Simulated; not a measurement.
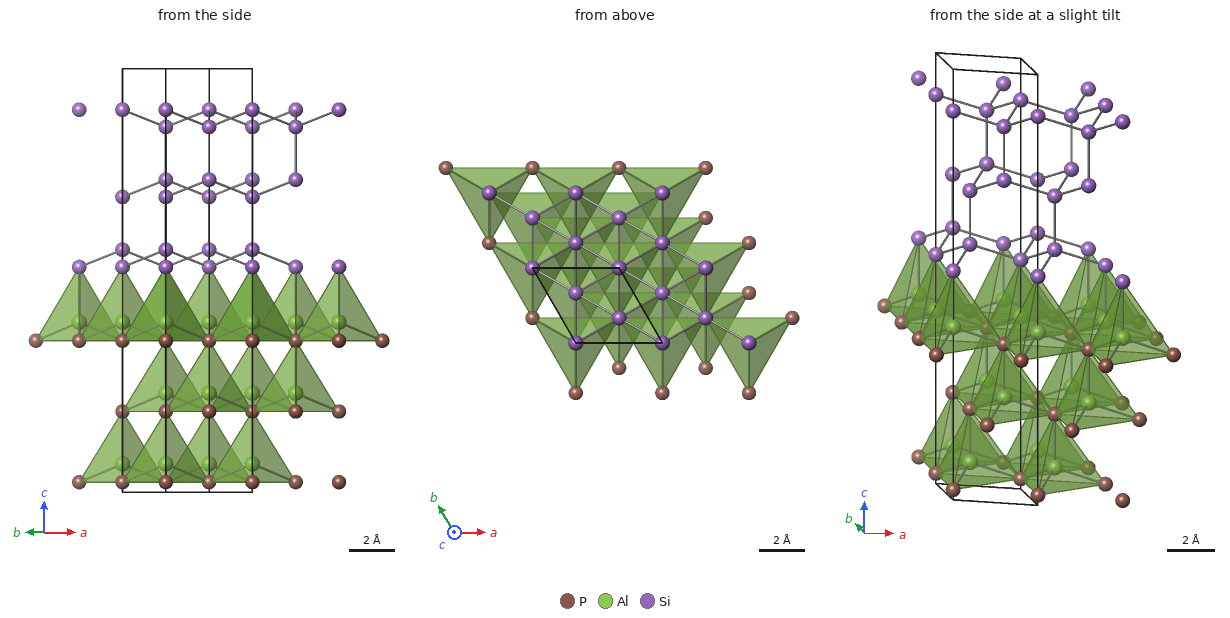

A polyhedral picture of a periodic stack of two materials, seen from the side, from above and from the side at a slight tilt; the box is the simulation cell in a reduced setting, and 2×2 cells are drawn in the plane (a layer on the cell's face shows at both ends).

> Which materials form the stack, and in what orientation?

AlP (1 1 1) (F-43m, 6 atoms) and Si (1 1 1) (Fd-3m, 6 atoms).

> Give the in-plane cell and the period of the stack.

The in-plane vectors are 3.87 and 3.87 Å long, those of AlP, to which Si is strained; the stack repeats after 18.9 Å.

The atoms and the stacking vector were relaxed with DFT PBEsol, scalar-relativistic, plane waves, PAW, the in-plane cell held. The two parents, named as they started, are listed structures, not always the stable forms, and thin layers can change their stacking on relaxation.

Time and hardware: the PBEsol cell relaxation behind this (12 atoms in its input) took 3.2 min on one thread (processor not recorded). The program was a development build.
